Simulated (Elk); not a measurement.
# Ni: fixed-moment calculation

Nickel (Ni), cubic, space group Fm3̄m (No. 225); a = 3.524 Å. The total spin moment was held at a series of values, computed with LDA in Elk (16 × 16 × 16 k-points). Energies count from the state without a moment.

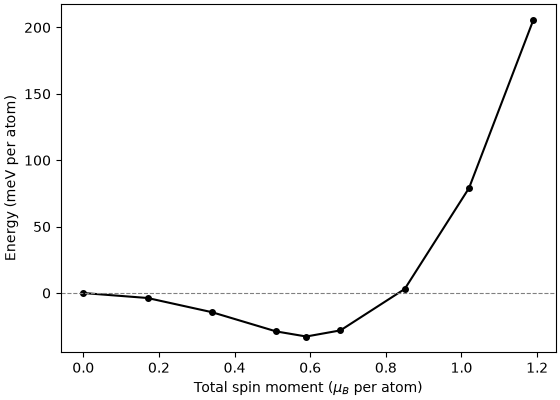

The curve falls from the start: without spin the crystal is unstable towards a moment, as by Stoner's criterion. A run with a free moment settles at 0.59 μB per atom. The lowest point of the curve is 32.7 meV below the state without spin. The real crystal is a ferromagnet.

Wall times in the study that this comes from, which may hold more runs than are used here (Elk, LDA, LAPW, spin-polarised, Ni, 1 atom, k-mesh 16×16×16): 9 runs, 13 to 41 s each, on 4 threads of Arm Neoverse V2, shared host.
